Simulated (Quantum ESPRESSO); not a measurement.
# MoTe₂: zone-centre modes as displacements

MoTe₂ in the hexagonal space group P6₃/mmc, with a = 3.506 Å and c = 13.936 Å. Drawn are two of the zone-centre modes. The arrows give direction and relative size of each atom's displacement. Modes computed with PBEsol in Quantum ESPRESSO (a plane-wave cutoff of 544 eV and 6 × 6 × 2 k-points), at the computed lattice constants.

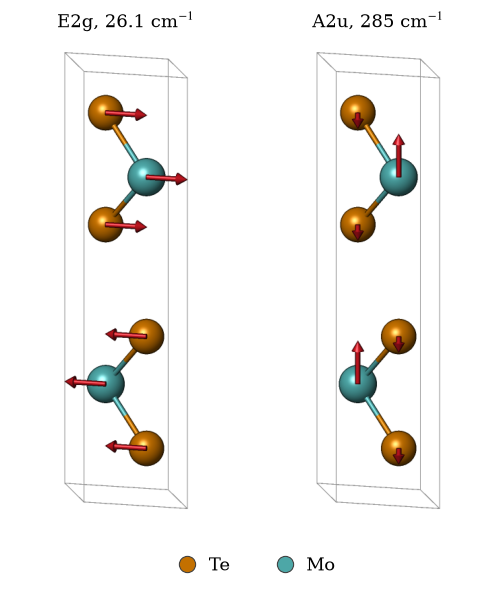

The E2g mode at 26.1 cm⁻¹ is twofold, so the motion can also point elsewhere; in it Te has 73 % of the kinetic energy. It absorbs no infrared light. The A2u mode at 285 cm⁻¹: Mo has 73 % of the kinetic energy. For polar vibrations these are the transverse frequencies; the longitudinal partner, which the crystal's own electric field lifts, lies higher.

Its layers are held together partly by dispersion forces, which PBEsol leaves out, so spacings and soft modes between them are uncertain.

Measured cost of this study's runs, whether or not they are used above (PBEsol, Te2Mo, 6 atoms, k-mesh 6×6×2, cutoff 40 Ry), on shared hosts:

| program | run | hardware | wall time |
| --- | --- | --- | --- |
| Quantum ESPRESSO's pw.x | SCF | 4 MPI ranks of Arm Neoverse V2 | 24 s |
| Quantum ESPRESSO's ph.x | phonons by linear response | 4 MPI ranks of Arm Neoverse V2 | 16 min |
| Quantum ESPRESSO's dynmat.x | zone-centre modes, IR and Raman | 1 thread of Arm Neoverse V2 | 0.47 s |

Each time is that of one step. Some steps read the files of earlier runs, which need not all be listed here.

[This study's Quantum ESPRESSO runs used version 7.5.]
